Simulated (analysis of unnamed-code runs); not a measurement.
# Configuration-coordinate diagram: V_O in Na₂MoO₄

An O vacancy (V_O) in Na₂MoO₄ (Fd3̄m), neutral, in a supercell of 56 atoms. The excited state was held by fixing the occupations (ΔSCF, PBEsol). Points are runs on the straight line between the two relaxed structures, lines harmonic fits. The two panels have one scale, with a break between them.

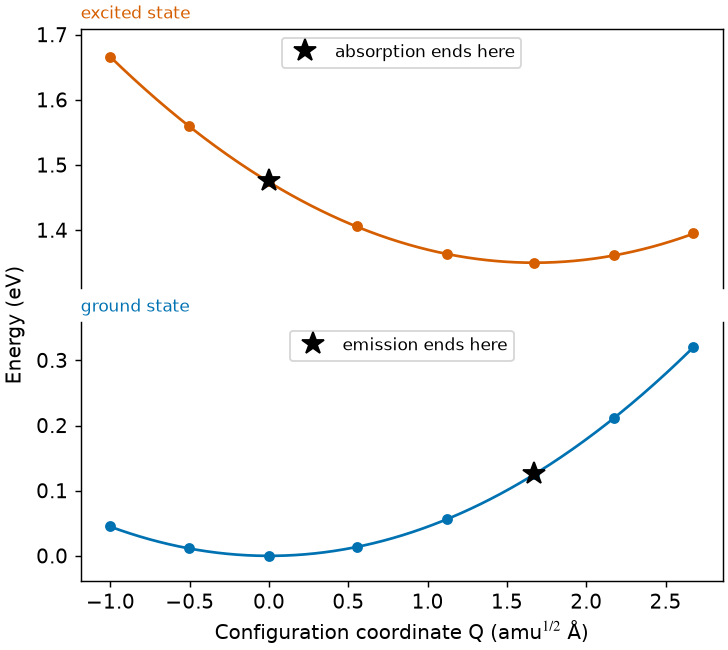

The two minima lie 1.67 amu¹ᐟ² Å apart, and the upper one is 1.35 eV higher. Absorption, straight up from the ground state's minimum, takes 1.47 eV and emission gives back 1.22 eV, so the Stokes shift is 0.25 eV. The zero-phonon line between the minima is at 1.35 eV. The curvatures amount to vibrations of 19 meV below and 19 meV above; with the relaxation energies of 0.13 and 0.12 eV this gives Huang–Rhys factors of 6.5 and 6.5. One effective coordinate stands for all vibrations here.

Unless a measurement is named, the values are calculated.

Measured cost of this study's runs, whether or not they are used above, all on 4 threads of Arm Neoverse V1, shared host:

| run | level | formula | atoms | charge | k-mesh | cutoff | runs | wall time |
| --- | --- | --- | --- | --- | --- | --- | --- | --- |
| relaxation of atoms | PBEsol | Na16Mo8O31; Na2MoO4 | 55 to 56 | 0 to +2 | 1×1×1 | 420 eV | 3 | 16 s to 2.4 min each |
| relaxation of atoms | PBEsol, spin-polarised | Na16Mo8O31 | 55 | +1 | 1×1×1 | 420 eV | 1 | 65 s |
| write-host-input (post-processing) | PBEsol | Na2MoO4 | 14 | 0 | – | – | 2 | 0.63 to 0.78 s each |
| SCF, from a saved state | PBEsol | Na16Mo8O31 | 55 | 0 to +2 | 1×1×1 | 420 eV to 820 eV | 26 | 3.2 to 36 s each |
| SCF and fields at the nuclei, from a saved state | PBEsol, spin-polarised | Na16Mo8O31 | 55 | +1 | 1×1×1 | 420 eV | 1 | 15 s |
| SCF | PBEsol | Na2MoO4; Na16Mo8O31 | 55 to 56 | 0 | 1×1×1 | 420 eV to 820 eV | 2 | 12 to 35 s each |
| SCF and bands | PBEsol | Na2MoO4 | 14 | 0 | 5×5×5 | 420 eV | 2 | 8.2 to 10 s each |
| place-levels (post-processing) | PBEsol | Na16Mo8O31 | 55 | 0 | – | – | 3 | 0.4 to 0.44 s each |
| SCF, from a saved state | PBEsol, spin-polarised | Na16Mo8O31 | 55 | 0 to +1 | 1×1×1 | 420 eV to 820 eV | 42 | 2.6 to 75 s each |
| overlap-orbitals (post-processing) | PBEsol | Na16Mo8O31 | 55 | 0 to +1 | – | – | 2 | 0.24 to 0.47 s each |
| SCF and states at listed k-points, from a saved state | PBEsol | Na2MoO4 | 14 | 0 | 5×5×5 | 420 eV | 1 | 3.2 s |
| capture-carriers (post-processing) | PBEsol | Na16Mo8O31 | 55 | 0 to +2 | – | – | 9 | 0.47 to 0.53 s each |
| SCF | PBEsol, spin-polarised | Na16Mo8O31 | 55 | +1 | 1×1×1 | 820 eV | 1 | 76 s |
| relaxation of atoms, from a saved state | PBEsol, spin-polarised | Na16Mo8O31 | 55 | 0 | 1×1×1 | 420 eV | 1 | 81 s |

Each time is that of one step. Some steps read the files of earlier runs, which need not all be listed here.
